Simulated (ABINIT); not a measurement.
Related calculations, starting from SiO2 (Quartz).

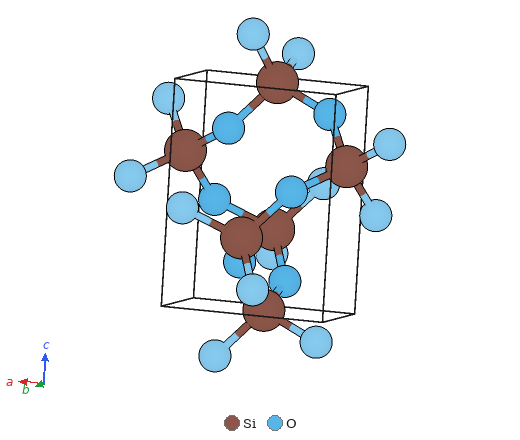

The structure (silicon brown, oxygen blue). Some periodic images of atoms are drawn too.

It takes space group P3_121 (No. 152, trigonal). Conventional cell: a = 4.916 Å, b = 4.916 Å, c = 5.409 Å, α = 90.00°, β = 90.00°, γ = 120.00°. Nearest to Si lie 4 O at 1.61 Å. O has 2 Si at 1.61 Å nearest. Farther neighbours and most contacts between anions are not listed.

```cif
data_structure
_symmetry_space_group_name_H-M 'P 1'
_symmetry_Int_Tables_number 1
_cell_length_a 4.9158
_cell_length_b 4.9158
_cell_length_c 5.4091
_cell_angle_alpha 90.000
_cell_angle_beta 90.000
_cell_angle_gamma 120.000
_cell_volume 113.20
loop_
_atom_site_label
_atom_site_type_symbol
_atom_site_fract_x
_atom_site_fract_y
_atom_site_fract_z
_atom_site_occupancy
Si1 Si 0.53030 0.00000 0.33333 1
Si2 Si 0.00000 0.53030 0.66667 1
Si3 Si 0.46970 0.46970 0.00000 1
O4 O 0.14620 0.41420 0.88100 1
O5 O 0.58580 0.73200 0.21433 1
O6 O 0.26800 0.85380 0.54767 1
O7 O 0.41420 0.14620 0.11900 1
O8 O 0.73200 0.58580 0.78567 1
O9 O 0.85380 0.26800 0.45233 1
```

The cell and positions come from the Crystallography Open Database and are kept as given unless a step says otherwise.

One G0W0 run on PBE (3×3×2 mesh, 201 bands, screening to 106.1 eV, Godby-Needs plasmon pole) corrected all points of the mesh. The rows give the lowest empty level at some of them and its correction, each set counted from its own valence top. Program: ABINIT 10.8.3.

| k point | PBE level (eV) | correction (eV) |
| --- | --- | --- |
| Γ | 6.038 | 2.516 |
| (0.000, 0.000, 0.500) | 7.973 | 2.862 |
| (0.333, 0.000, 0.500) | 8.612 | 3.071 |
| (0.333, 0.333, 0.500) | 9.028 | 3.363 |

Question: Fit the values against the PBE level by a straight line and predict the withheld point, (0.333, 0.000, 0.000) (PBE level = 7.453). How good is the prediction?

Least squares: the means are x = 7.913 and y = 2.953 eV; Σ(x − x̄)(y − ȳ) = 1.353 and Σ(x − x̄)² = 5.252, so the slope is 0.2577.

correction: 0.913 +0.2577 x eV, with an r.m.s. residual of 0.090 eV. It predicts 2.834 eV; the run gave 2.788 eV, a miss of −0.046 eV, 5 % of the range of the series. The prediction is good.

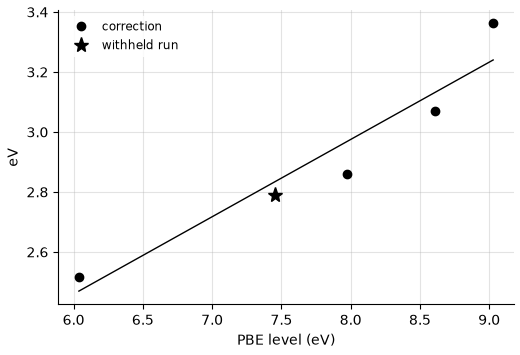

The fit and the withheld run.

A rigid shift has slope zero. Here the lowest empty band is stretched by 25.8 %, and over these points the correction spans 0.85 eV. The scatter about the line shows that the correction follows the character of each state, not its energy alone.

Limits: not at the basis limit; coarse k mesh.

Measured cost of this study's runs, whether or not they are used above (ABINIT, PBE, SiO2, 9 atoms, cutoff 36 Ha), on shared hosts:

| run | k-mesh | bands | screening cutoff | frequencies | hardware | wall time |
| --- | --- | --- | --- | --- | --- | --- |
| SCF | 6×6×4 | – | – | – | 8 MPI ranks of Arm Neoverse V2 | 39 s |
| states at fixed density | 3×3×2 | 221 | – | – | 6 MPI ranks of Arm Neoverse V2 | 71 s |
| screening | 3×3×2 | 201 | 3.9 Ha | plasmon pole | 8 MPI ranks of Arm Neoverse V2 | 59 s |
| G0W0 self-energy | 3×3×2 | 201 | 3.9 Ha | plasmon pole | 8 MPI ranks of Arm Neoverse V2 | 2 min |

Each time is that of one step. Some steps read the files of earlier runs, which need not all be listed here.

[Paths, hosts, dates, memory and timing lines, banners, echoed tables and standing remarks are left out of the program output.]

[Logs are printed without paths, hosts, clocks, repeated set-up lines and the standing remarks that a program may print on its own settings, such as how far it seeks lower states.]

[Runs of the session that timed out or met a known fault of the program may be left out.]

[Hosts, paths, dates, database ids (printed as entryN), source tags and the programs' standing remarks are cut or masked in the printed files.]

[G0W0 gaps are taken among the corrected bands and points alone; a level outside them can change the order at an edge.]

[Where the unnamed code stands beside ABINIT at settings called matched, ABINIT's density can come from a denser mesh and the files from another edition; pairs whose starting gaps differed by over 0.03 eV were left out, so agreement reads better than it is.]
